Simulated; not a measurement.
Run report: MgO, geometry relaxation (part 1 of 2)

The run: geometry relaxation of MgO (Fm-3m, 2 atoms in the cell). Method and program: DFT LDA, scalar-relativistic, plane waves, PAW, no spin polarisation.

The structure derives from an entry of the Crystallography Open Database. It belongs to a series of runs on one base structure; here: relaxed at 7 GPa. Figures and captions count atoms from 1; the log counts them from 0 in places.

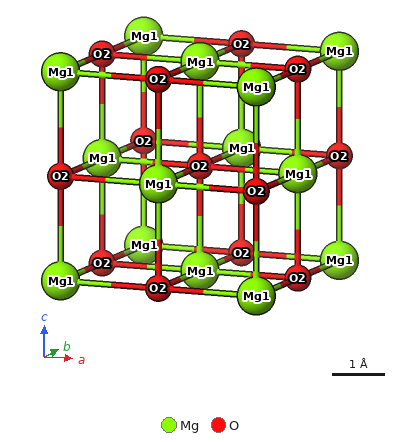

*The starting structure (ball-and-stick view of the cell 4 times as large as that of the calculation, set on its symmetry axes, seen slightly off an axis; atoms are numbered from 1 in the order of the input).*

Near neighbours in the crystal (not all of them lie inside the picture): Mg has 6 O at 2.08 Å; O has 6 Mg at 2.08 Å.

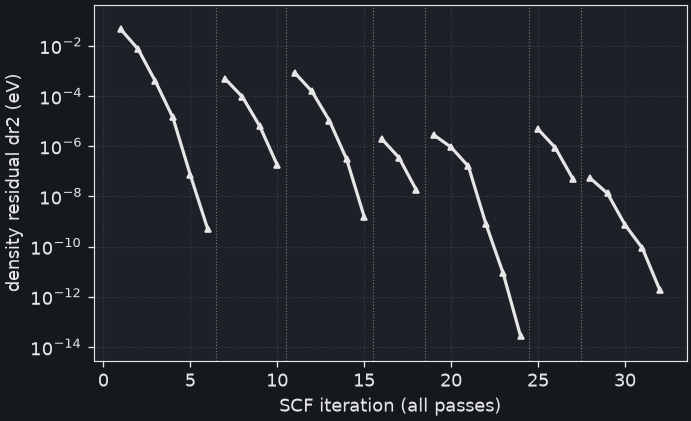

*Convergence of the self-consistent field: density residual dr2 against the SCF iteration. The dotted lines part the SCF passes of the relaxation: geometry steps, rejected trials and re-solves on a re-selected basis.*

The 7 passes take 3 to 6 iterations each, 32 in all.

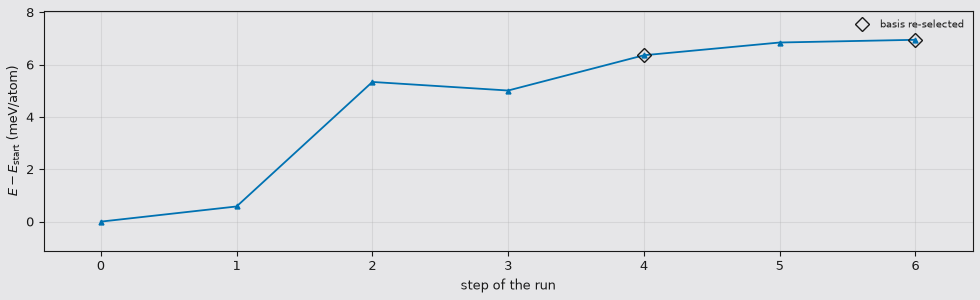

*Progress of the relaxation, step by step (the first geometry is step 0 here and step 1 in the log).*

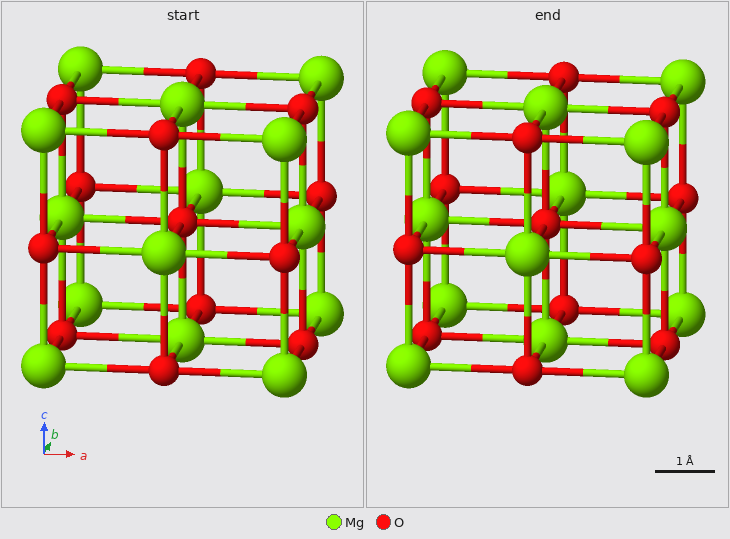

*Before (left) and after (right) the relaxation, at one scale (ball-and-stick view of the cell 4 times as large as that of the calculation, set on its symmetry axes, seen at an oblique angle).*

The atoms keep their places relative to the cell (all moves are under 0.005 Å). The drawn cell changes as follows: a = b = c 4.159 → 4.107 Å (−1.2 %); the volume changes by −3.7 %. Among the contacts that change: Mg1–O2 2.080 → 2.054 Å. The space group stays Fm-3m (No. 225). The energy rises by 6.8 meV per atom in 4 geometry steps. With the target pressure of 7 GPa, the enthalpy E + pV changes by −7.6 meV per atom. All forces vanish by symmetry, so only the cell relaxes. The pressure goes from 0.00 to 6.99 GPa. 1 further SCF at an unchanged geometry re-selected the plane-wave basis for the new cell. The energy change given includes the shifts at the re-selections in mid-walk, which come without any move. A last SCF at the same geometry on a re-selected plane-wave basis shifts the energy by +0.1 meV per atom. (Atoms are counted from 1 in the order of the input.)

The input that produced these results follows, with the program's output.

The input
```yaml
crystal:
  lattice:
    - [0.0, 2.0795508132, 2.0795508132]
    - [2.0795508132, 0.0, 2.0795508132]
    - [2.0795508132, 2.0795508132, 0.0]
  atoms:
    - { symbol: Mg, position: [0.0, 0.0, 0.0] }
    - { symbol: O, position: [0.5, 0.5, 0.5] }
basis:
  ecutwfc: 420
kpoints:
  mp_grid: { grid: [10, 10, 10] }
hamiltonian:
  xc: lda
scf:
  occupations: { method: fixed }
output:
  forces: true
  stress: true
  eigenvalues: true
relax:
  adjacent_minimum: "off"
  f_tol: 0.001
  max_steps: 60
  cell: { stress_tol: 0.02, p_target: 7.0 }
```

Command:
```bash
dft run input.yaml --threads 1 --pin off --max-ram 3072MiB --backend cpu --events-out ev --progress --plain --runs-dir out
```

What the program printed
```
Engine: dft, x86_64-unknown-linux-gnu
Pseudopotentials: kind: paw
Pseudopotential: Mg, paw, valence charge 10, recommended cutoff 420 eV (normal), Mg.paw
Pseudopotential: O, paw, valence charge 6, recommended cutoff 420 eV (normal), O.paw
Functional definition: SPW92
  exchange = slater_x
  correlation = pw_c
Crystal: 2 atoms, lattice volume = 17.986 Å³
Basis set: ecut = 420 eV, 339 PW (Γ)
Bands: 12, of which v1, the nominal top of the filled ones, is band 8 counted from 1 (7 counted from 0)
Symmetry: 48 space group operations
Space group: Fm-3m (ITA 225), of the structure as read, at distance tolerance 2.6e-5 Å
k-points: 47 of 1000
Non-local potential: Mg, projectors of the file, l = 0: 3, l = 1: 2, l = 2: 1
Non-local potential: O, projectors of the file, l = 0: 2, l = 1: 2, l = 2: 1
PAW form: soft (Blöchl's): semilocal exchange-correlation on the pseudo side does not see the compensation charge
PAW frozen core: Mg, regenerated for the run's functional, and the local potential with it (the file was generated under x = pbe(κ = 0.804, μ = 0.2195149727645171), c = pbe(β = 0.06672455060314922))
PAW frozen core: O, regenerated for the run's functional, and the local potential with it (the file was generated under x = pbe(κ = 0.804, μ = 0.2195149727645171), c = pbe(β = 0.06672455060314922))
PAW one-centre angular grid: Mg, 110 points (default); XC on 64 Gauss nodes
PAW one-centre angular grid: O, 110 points (default); XC on 64 Gauss nodes
Initial density: superposition of atomic densities (neutral atoms: chi_scale 0, normalization atom), corrected by the library's trained network
Initial wavefunctions: pseudopotential atomic-orbital guess
Functional: x = slater, c = lda
SCF iter   1: F=—  HF=-2460.083347 eV  |F-HF|=—  |Δ(HF+E_count)|=         —  Δρ=1.80e-2  dr2=4.59e-2  ethr=1.77e-3  ⟨swp⟩=4.7  Hψ=2968  notcnv=0  defer=80
preconditioner: auto → none  [insulator: Δε(μ)=4.883 eV  Ē_g=18.541 eV  n_scr=8 (ndim 8)  ℏωp=24.8 eV  f_vac=0.000  ε∞_Penn≈2.8]
SCF iter   2: F=—  HF=-2460.068442 eV  |F-HF|=—  |Δ(HF+E_count)|=   1.49e-2  Δρ=8.92e-3  dr2=7.39e-3  ethr=2.87e-4  ⟨swp⟩=2.5  Hψ=1184  notcnv=0  defer=91
SCF iter   3: F=—  HF=-2460.065733 eV  |F-HF|=—  |Δ(HF+E_count)|=   2.71e-3  Δρ=1.95e-3  dr2=3.80e-4  ethr=4.62e-5  ⟨swp⟩=2.0  Hψ=828  notcnv=0  defer=92
SCF iter   4: F=—  HF=-2460.065516 eV  |F-HF|=—  |Δ(HF+E_count)|=   2.17e-4  Δρ=4.20e-4  dr2=1.39e-5  ethr=2.37e-6  ⟨swp⟩=2.1  Hψ=962  notcnv=0  defer=83
SCF iter   5: F=—  HF=-2460.065511 eV  |F-HF|=—  |Δ(HF+E_count)|=   5.32e-6  Δρ=2.54e-5  dr2=7.26e-8  ethr=8.71e-8  ⟨swp⟩=2.0  Hψ=884  notcnv=0
SCF iter   6: F=-2460.065510 eV  HF=-2460.065510 eV  |F-HF|=1.31e-10  |Δ(HF+E_count)|=   2.35e-8  Δρ=2.31e-6  dr2=5.10e-10  ethr=4.54e-10  ⟨swp⟩=3.7  Hψ=2746  notcnv=0
SCF 1 converged in 6 iterations: F = -2460.065510 eV  dr2 = 5.10e-10
  greatest PAW one-centre occupation: 1.000 electrons in one spin orbital (limit 2), on the Mg atom at site 0 (counted from 0), in its partial waves of l = 1
relax step   1: F+E_penalty+E_count = -2460.06551050 eV  Δ(F+E_penalty+E_count) = +0.000e0 eV  max|allowed force component| = 1.075e-29 eV/Å  Δτ_max = 0.0000 Å  P = -0.001 GPa  Ω = 17.986 Å³  (6 SCF iters, dr2 threshold 1.00e-7 eV, accepted)
Crystal: 2 atoms, lattice volume = 17.695 Å³
Basis set: ecut = 420 eV, 331 PW (Γ)
Initial density: handed on by an earlier stage of this run
Initial wavefunctions: those handed on with the density
iter 1 solved again at ethr=3.10e-6 eV; its pass at ethr=3.10e-3 eV (dr2=4.96e-4 eV) is discarded
SCF iter   1: F=—  HF=-2460.064504 eV  |F-HF|=—  |Δ(HF+E_count)|=         —  Δρ=1.91e-3  dr2=4.90e-4  ethr=3.10e-6  ⟨swp⟩=2.6  Hψ=3390  notcnv=0  defer=85
preconditioner: auto → none  [insulator: Δε(μ)=5.216 eV  Ē_g=18.876 eV  n_scr=8 (ndim 8)  ℏωp=25.0 eV  f_vac=0.000  ε∞_Penn≈2.7]
SCF iter   2: F=—  HF=-2460.064377 eV  |F-HF|=—  |Δ(HF+E_count)|=   1.27e-4  Δρ=9.06e-4  dr2=9.20e-5  ethr=3.06e-6  ⟨swp⟩=2.0  Hψ=837  notcnv=0  defer=83
SCF iter   3: F=—  HF=-2460.064351 eV  |F-HF|=—  |Δ(HF+E_count)|=   2.58e-5  Δρ=2.59e-4  dr2=6.24e-6  ethr=5.75e-7  ⟨swp⟩=2.0  Hψ=775  notcnv=0  defer=24
SCF iter   4: F=-2460.064351 eV  HF=-2460.064351 eV  |F-HF|=1.18e-8  |Δ(HF+E_count)|=   8.27e-7  Δρ=4.72e-5  dr2=1.79e-7  ethr=1.25e-9  ⟨swp⟩=5.0  Hψ=3279  notcnv=0
SCF 2 converged in 4 iterations: F = -2460.064351 eV  dr2 = 1.79e-7
relax step   2: F+E_penalty+E_count = -2460.06435059 eV  Δ(F+E_penalty+E_count) = +1.160e-3 eV  max|allowed force component| = 3.096e-29 eV/Å  Δτ_max = 0.0000 Å  P = +3.052 GPa  Ω = 17.695 Å³  energy of the carried Pulay correction = +1.574e-3 eV  (4 SCF iters, dr2 threshold 2.00e-7 eV, accepted)
Crystal: 2 atoms, lattice volume = 17.333 Å³
iter 1 solved again at ethr=5.12e-6 eV; its pass at ethr=3.10e-3 eV (dr2=8.19e-4 eV) is discarded
SCF iter   1: F=—  HF=-2460.055109 eV  |F-HF|=—  |Δ(HF+E_count)|=         —  Δρ=2.54e-3  dr2=8.56e-4  ethr=5.12e-6  ⟨swp⟩=1.2  Hψ=3422  notcnv=0  defer=89
preconditioner: auto → none  [insulator: Δε(μ)=5.438 eV  Ē_g=19.126 eV  n_scr=8 (ndim 8)  ℏωp=25.2 eV  f_vac=0.000  ε∞_Penn≈2.7]
SCF iter   2: F=—  HF=-2460.054883 eV  |F-HF|=—  |Δ(HF+E_count)|=   2.26e-4  Δρ=1.19e-3  dr2=1.52e-4  ethr=5.12e-6  ⟨swp⟩=2.0  Hψ=837  notcnv=0  defer=91
SCF iter   3: F=—  HF=-2460.054834 eV  |F-HF|=—  |Δ(HF+E_count)|=   4.85e-5  Δρ=3.43e-4  dr2=1.05e-5  ethr=9.52e-7  ⟨swp⟩=2.0  Hψ=796  notcnv=0  defer=59
SCF iter   4: F=—  HF=-2460.054833 eV  |F-HF|=—  |Δ(HF+E_count)|=   1.58e-6  Δρ=6.14e-5  dr2=2.95e-7  ethr=6.55e-8  ⟨swp⟩=2.0  Hψ=754  notcnv=0  defer=80
SCF iter   5: F=-2460.054833 eV  HF=-2460.054833 eV  |F-HF|=9.04e-10  |Δ(HF+E_count)|=   7.22e-9  Δρ=4.92e-6  dr2=1.57e-9  ethr=1.25e-9  ⟨swp⟩=6.0  Hψ=2917  notcnv=0
SCF 3 converged in 5 iterations: F = -2460.054833 eV  dr2 = 1.57e-9
  greatest PAW one-centre occupation: 1.001 electrons in one spin orbital (limit 2), on the Mg atom at site 0 (counted from 0), in its partial waves of l = 1
relax step   3: F+E_penalty+E_count = -2460.05483284 eV  Δ(F+E_penalty+E_count) = +9.518e-3 eV  max|allowed force component| = 8.464e-30 eV/Å  Δτ_max = 0.0000 Å  P = +7.197 GPa  Ω = 17.333 Å³  energy of the carried Pulay correction = +3.572e-3 eV  (5 SCF iters, dr2 threshold 2.00e-7 eV, accepted)
Crystal: 2 atoms, lattice volume = 17.350 Å³
iter 1 solved again at ethr=1.29e-8 eV; its pass at ethr=3.10e-3 eV (dr2=2.07e-6 eV) is discarded
SCF iter   1: F=—  HF=-2460.055488 eV  |F-HF|=—  |Δ(HF+E_count)|=         —  Δρ=1.22e-4  dr2=1.98e-6  ethr=1.29e-8  ⟨swp⟩=2.3  Hψ=3222  notcnv=0
preconditioner: auto → none  [insulator: Δε(μ)=5.410 eV  Ē_g=19.097 eV  n_scr=8 (ndim 8)  ℏωp=25.2 eV  f_vac=0.000  ε∞_Penn≈2.7]
SCF iter   2: F=—  HF=-2460.055488 eV  |F-HF|=—  |Δ(HF+E_count)|=   5.31e-7  Δρ=5.64e-5  dr2=3.51e-7  ethr=1.24e-8  ⟨swp⟩=2.0  Hψ=746  notcnv=0
SCF iter   3: F=-2460.055488 eV  HF=-2460.055488 eV  |F-HF|=7.02e-9  |Δ(HF+E_count)|=   1.12e-7  Δρ=1.41e-5  dr2=1.80e-8  ethr=6.09e-10  ⟨swp⟩=5.0  Hψ=2691  notcnv=0
SCF 4 converged in 3 iterations: F = -2460.055488 eV  dr2 = 1.80e-8
relax step   4: F+E_penalty+E_count = -2460.05548770 eV  Δ(F+E_penalty+E_count) = -6.549e-4 eV  max|allowed force component| = 4.207e-30 eV/Å  Δτ_max = 0.0000 Å  P = +6.996 GPa  Ω = 17.350 Å³  energy of the carried Pulay correction = +3.478e-3 eV  (3 SCF iters, dr2 threshold 9.74e-8 eV, accepted)
Initial wavefunctions: pseudopotential atomic-orbital guess (no wavefunctions were taken with the density)
iter 1 solved again at ethr=2.58e-8 eV; its pass at ethr=3.10e-3 eV (dr2=4.12e-6 eV) is discarded
```

Time and hardware: the LDA cell relaxation behind this (2 atoms in its input) took 2.3 s of wall time on one thread of AMD EPYC 9R45 (Zen 5), with a peak memory of 0.32 GiB. The host was shared, so the time is rough. The program was a development build.
